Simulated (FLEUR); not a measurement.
# FeClO: which moments are parallel?

FeClO in the orthorhombic space group Pmmn. Collinear spins, PBE+U in FLEUR. Red arrows stand for moments up, blue ones for moments down; the arrows' direction in space is only a way to draw them. Other atoms are drawn small. Thin lines mark a cell that repeats in the calculation.

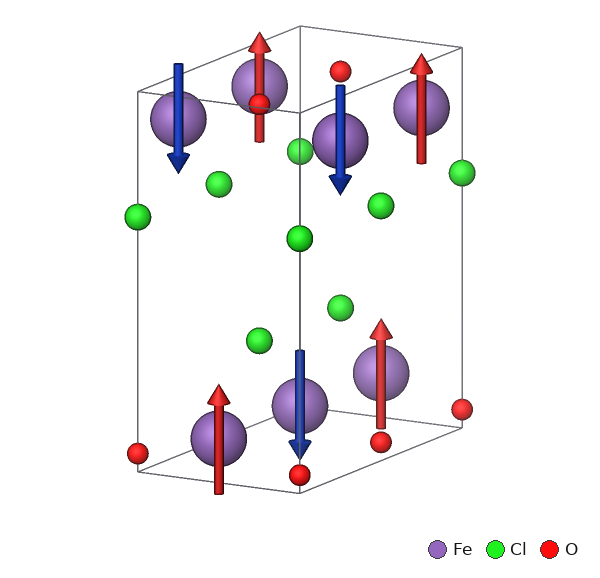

The Fe atoms carry 4.22 μB each, as FLEUR attributes them to the atoms. Weaker moments, up to 0.16 μB on O, have no arrow. Counted once each, as many moments point up as down, so the order is antiferromagnetic; the picture shows some atoms more than once. Seen from any one Fe atom, of the 4 Fe at 3.11 Å, 2 are parallel and 2 antiparallel; both Fe at 3.30 Å are antiparallel; both Fe at 3.78 Å are parallel. Whether this order is the lowest in energy takes runs of other orders to tell.

Run time: 8.1 min on 4 MPI ranks of AMD EPYC 9R45 (Zen 5), shared host (FLEUR, SCF, PBE+U, LAPW, spin-polarised, FeClO, 12 atoms, k-mesh 4×6×4).
